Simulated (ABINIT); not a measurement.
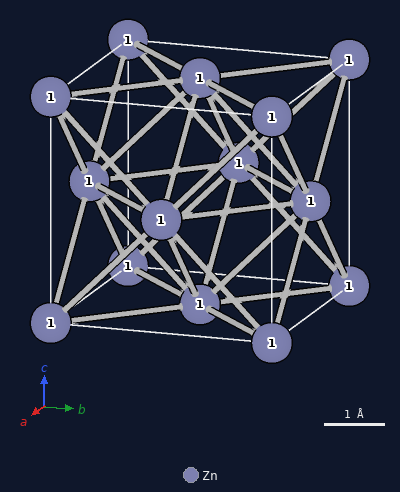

**Figure 1.** The structure as given in the input (ball-and-stick view of the cell 4 times as large as that of the calculation, set on its symmetry axes, seen slightly off an axis; atoms are numbered from 1 in the order of the input). Near neighbours in the crystal (not all of them lie inside the picture): Zn has 12 Zn at 2.78 Å.

## Single-point calculation, with input and output: Zn

Zn (Fm-3m, 1 atom in the cell), computed with Kohn-Sham DFT of a periodic cell, PBEsol, PseudoDojo NC SR PBEsol v0.4 stringent, no spin polarisation (ABINIT 10.8.3).

The structure derives from a Materials Project entry.

The input
```
# Pseudopotentials
pp_dirpath "./"
pseudos "Zn.upf"

# Structure
acell 5.2508173235 5.2508173235 5.2508173235
rprim
     0.0000000000     0.7071067812     0.7071067812
     0.7071067812     0.0000000000     0.7071067812
     0.7071067812     0.7071067812     0.0000000000
ntypat 1
znucl 30
natom 1
typat 1
xred
     0.0000000000     0.0000000000     0.0000000000

# Plane-wave basis
ecut 38.0

# k points
kptopt 1
ngkpt 9 9 9
nshiftk 1
shiftk 0.0 0.0 0.0

# Exchange and correlation
ixc -116133

# Bands and occupations
nband 14
occopt 3
tsmear 0.05 eV

# SCF cycle
nstep 100
tolvrs 1.0e-10

# Output
iomode 3
prtwf 0
prteig 0
prtebands 0
enunit 1
prtden 1
prtvha 1
prtvclmb 1
prtpot 1
prtelf 1
```

Run as:
```bash
abinit run.abi > log 2>&1
```

What the program printed
```
.Version 10.8.3 of ABINIT
 Symmetries : space group Fm -3 m (#225); Bravais cF (face-center cubic)
================================================================================
 Values of the parameters that define the memory need of the present run
     intxc =       0    ionmov =       0      iscf =       7    lmnmax =       6
     lnmax =       6     mgfft =      30  mpssoang =       3    mqgrid =    3001
     natom =       1  nloc_mem =       1    nspden =       1   nspinor =       1
    nsppol =       1      nsym =      48    n1xccc =    2501    ntypat =       1
    occopt =       3   xclevel =       2
       mpw =        1158          nfft =       27000          nkpt =          35
================================================================================
================================================================================

--------------------------------------------------------------------------------
------------- Echo of variables that govern the present computation ------------
--------------------------------------------------------------------------------
 -outvars: echo values of preprocessed input variables --------
            acell      5.2508173235E+00  5.2508173235E+00  5.2508173235E+00 Bohr
              amu      6.53900000E+01
             ecut      3.80000000E+01 Hartree
           enunit           1
              ixc     -116133
         kptrlatt        9    0    0      0    9    0      0    0    9
          kptrlen      4.72573559E+01
            natom           1
            nband          14
            ngfft          30      30      30
             nkpt          35
            nstep         100
             nsym          48
           ntypat           1
           occopt           3
        prtebands           0
           prteig           0
           prtelf           1
           prtpot           1
         prtvclmb           1
           prtvha           1
            prtwf           0
            rprim      0.0000000000E+00  7.0710678120E-01  7.0710678120E-01
                       7.0710678120E-01  0.0000000000E+00  7.0710678120E-01
                       7.0710678120E-01  7.0710678120E-01  0.0000000000E+00
          spgroup         225
           tolvrs      1.00000000E-10
           tsmear      1.83746611E-03 Hartree
            typat      1
            znucl       30.00000

================================================================================

 chkinp: Checking input parameters for consistency.

================================================================================
== DATASET  1 ==================================================================

--- !DatasetInfo
iteration_state: {dtset: 1, }
dimensions: {natom: 1, nkpt: 35, mband: 14, nsppol: 1, nspinor: 1, nspden: 1, mpw: 1158, }
cutoff_energies: {ecut:  38.0, pawecutdg:  -1.0, }
electrons: {nelect:   2.00000000E+01, charge:   0.00000000E+00, occopt:   3.00000000E+00, tsmear:   1.83746611E-03, }
meta: {optdriver: 0, ionmov: 0, optcell: 0, iscf: 7, paral_kgb: 0, }
...

 Real(R)+Recip(G) space primitive vectors, cartesian coordinates (Bohr,Bohr^-1):
 R(1)=  0.0000000  3.7128885  3.7128885  G(1)= -0.1346660  0.1346660  0.1346660
 R(2)=  3.7128885  0.0000000  3.7128885  G(2)=  0.1346660 -0.1346660  0.1346660
 R(3)=  3.7128885  3.7128885  0.0000000  G(3)=  0.1346660  0.1346660 -0.1346660
 Unit cell volume ucvol=  1.0236836E+02 bohr^3
 Angles (23,13,12)=  6.00000000E+01  6.00000000E+01  6.00000000E+01 degrees

 getcut: wavevector=  0.0000  0.0000  0.0000  ngfft=  30  30  30
         ecut(hartree)=     38.000   => boxcut(ratio)=   2.06120

--- Pseudopotential description ------------------------------------------------
- pspini: atom type   1  psp file is ./Zn.upf
12 -116133 2 -1 1312                          pspcod,pspxc,lmax,lloc,mmax
     nproj     2     2     2

   5.31468713E+02                                ecore*ucvol(ha*bohr**3)
--------------------------------------------------------------------------------

================================================================================

--- !BeginCycle
iteration_state: {dtset: 1, }
solver: {iscf: 7, nstep: 100, nline: 4, wfoptalg: 0, }
tolerances: {tolvrs: 1.00E-10, }
...

     iter   Etot(hartree)      deltaE(h)  residm     vres2
 ETOT  1  -208.77252773639    -2.088E+02 3.332E-01 8.603E+00
 ETOT  2  -208.91452818623    -1.420E-01 1.072E-02 7.471E-02
 ETOT  3  -208.91455631993    -2.813E-05 4.708E-04 3.120E-02
 ETOT  4  -208.91456435071    -8.031E-06 2.710E-04 9.279E-03
 ETOT  5  -208.91456776654    -3.416E-06 2.602E-05 1.063E-04
 ETOT  6  -208.91456780378    -3.724E-08 1.631E-05 4.235E-06
 ETOT  7  -208.91456780548    -1.700E-09 1.312E-06 4.378E-09
 ETOT  8  -208.91456780548    -4.292E-12 1.000E-06 5.874E-11

 At SCF step    8       vres2   =  5.87E-11 < tolvrs=  1.00E-10 =>converged.

 Compute ELF
--------------------------------------------------------------------------------

 Compute kinetic energy density

 Compute gradient of the electron density
 Electron Localization Function (ELF) [min:0;max:1]
)     Maximum=    7.4399E-01  at reduced coord.    0.1333    0.8667    0.9333
)     Minimum=    6.2125E-02  at reduced coord.    0.0000    0.0000    0.0000
   Integrated=    2.7514E+01

--------------------------------------------------------------------------------
 End of ELF section

 Cartesian components of stress tensor (hartree/bohr^3)
  sigma(1 1)=  2.06469622E-04  sigma(3 2)=  0.00000000E+00
  sigma(2 2)=  2.06469622E-04  sigma(3 1)=  0.00000000E+00
  sigma(3 3)=  2.06469622E-04  sigma(2 1)=  0.00000000E+00

--- !ResultsGS
iteration_state: {dtset: 1, }
comment   : Summary of ground state results
lattice_vectors:
- [  0.0000000,   3.7128885,   3.7128885, ]
- [  3.7128885,   0.0000000,   3.7128885, ]
- [  3.7128885,   3.7128885,   0.0000000, ]
lattice_lengths: [   5.25082,    5.25082,    5.25082, ]
lattice_angles: [ 60.000,  60.000,  60.000, ] # degrees, (23, 13, 12)
lattice_volume:   1.0236836E+02
convergence: {deltae: -4.292E-12, res2:  5.874E-11, residm:  1.000E-06, diffor: null, }
etotal    :  -2.08914568E+02
entropy   :   0.00000000E+00
fermie    :   2.79805311E-01
cartesian_stress_tensor: # hartree/bohr^3
- [  2.06469622E-04,   0.00000000E+00,   0.00000000E+00, ]
- [  0.00000000E+00,   2.06469622E-04,   0.00000000E+00, ]
- [  0.00000000E+00,   0.00000000E+00,   2.06469622E-04, ]
pressure_GPa:  -6.0745E+00
xred      :
- [  0.0000E+00,   0.0000E+00,   0.0000E+00, Zn]
cartesian_forces: # hartree/bohr
- [ -0.00000000E+00,  -0.00000000E+00,  -0.00000000E+00, ]
force_length_stats: {min:   0.00000000E+00, max:   0.00000000E+00, mean:   0.00000000E+00, }
...

 Integrated electronic density in atomic spheres:
 ------------------------------------------------
 Atom  Sphere_radius  Integrated_density
    1        2.00000         18.09143986
================================================================================

 ----iterations are completed or convergence reached----

 Mean square residual over all n,k,spin=   65.080E-10; max=  10.002E-07
 reduced coordinates (array xred) for    1 atoms
       0.000000000000      0.000000000000      0.000000000000
 rms dE/dt=  0.0000E+00; max dE/dt=  0.0000E+00; dE/dt below (all hartree)
    1       0.000000000000      0.000000000000      0.000000000000

 cartesian coordinates (angstrom) at end:
    1      0.00000000000000     0.00000000000000     0.00000000000000

 cartesian forces (hartree/bohr) at end:
    1     -0.00000000000000    -0.00000000000000    -0.00000000000000
 frms,max,avg= 0.0000000E+00 0.0000000E+00   0.000E+00  0.000E+00  0.000E+00 h/b

 cartesian forces (eV/Angstrom) at end:
    1     -0.00000000000000    -0.00000000000000    -0.00000000000000
 frms,max,avg= 0.0000000E+00 0.0000000E+00   0.000E+00  0.000E+00  0.000E+00 e/A
 length scales=  5.250817323500  5.250817323500  5.250817323500 bohr
              =  2.778612864326  2.778612864326  2.778612864326 angstroms
 Fermi (or HOMO) energy (eV) =   7.61389   Average Vxc (eV)= -12.22369
 Eigenvalues (   eV  ) for nkpt=  35  k points:
 kpt#   1, nband= 14, wtk=  0.00137, kpt=  0.0000  0.0000  0.0000 (reduced coord)
-118.40566  -72.69786  -72.69786  -72.69786   -2.64733    0.19977    0.19977    0.19977
   0.58670    0.58670   25.90058   25.90058   25.90058   26.34251
 prteigrs : prtvol=0 or 1, do not print more k-points.

--- !EnergyTerms
iteration_state     : {dtset: 1, }
comment             : Components of total free energy in Hartree
kinetic             :  9.21326796397004E+01
hartree             :  6.91944574616574E+01
xc                  : -2.22313357287037E+01
Ewald energy        : -1.23485044845865E+02
psp_core            :  5.19172849531305E+00
local_psp           : -1.81814944978731E+02
non_local_psp       : -4.79020072594960E+01
internal            : -2.08914467216125E+02
'-kT*entropy'       : -1.00589356698752E-04
total_energy        : -2.08914567805482E+02
total_energy_eV     : -5.68485499696716E+03
band_energy         : -2.43429852347401E+01
...

 Cartesian components of stress tensor (hartree/bohr^3)
  sigma(1 1)=  2.06469622E-04  sigma(3 2)=  0.00000000E+00
  sigma(2 2)=  2.06469622E-04  sigma(3 1)=  0.00000000E+00
  sigma(3 3)=  2.06469622E-04  sigma(2 1)=  0.00000000E+00

-Cartesian components of stress tensor (GPa)         [Pressure= -6.0745E+00 GPa]
- sigma(1 1)=  6.07454601E+00  sigma(3 2)=  0.00000000E+00
- sigma(2 2)=  6.07454601E+00  sigma(3 1)=  0.00000000E+00
- sigma(3 3)=  6.07454601E+00  sigma(2 1)=  0.00000000E+00

== END DATASET(S) ==============================================================
================================================================================

 -outvars: echo values of variables after computation  --------
            acell      5.2508173235E+00  5.2508173235E+00  5.2508173235E+00 Bohr
           etotal     -2.0891456781E+02
            fcart     -0.0000000000E+00 -0.0000000000E+00 -0.0000000000E+00
            rprim      0.0000000000E+00  7.0710678120E-01  7.0710678120E-01
                       7.0710678120E-01  0.0000000000E+00  7.0710678120E-01
                       7.0710678120E-01  7.0710678120E-01  0.0000000000E+00
           strten      2.0646962220E-04  2.0646962220E-04  2.0646962220E-04
                       0.0000000000E+00  0.0000000000E+00  0.0000000000E+00
 Calculation completed.
```

Results in brief

- outcome: converged
- space group (tolerance 0.01 Å): Fm-3m (225)
- electrons treated: 20
- free energy: −5684.8550 eV
- Fermi energy: 7.614 eV
- gap on the k-point mesh: none (metallic)
- pressure: −6.07 GPa
- largest force (length of the vector): under 0.001 eV/Å
- hardware: 1 thread of Arm Neoverse V1, 24 GiB of memory available, shared host
- wall time: 14 s
- peak memory: 0.07 GiB

Remarks

The cell is under a tension of 6.1 GPa at this level, so it is not at its equilibrium volume.
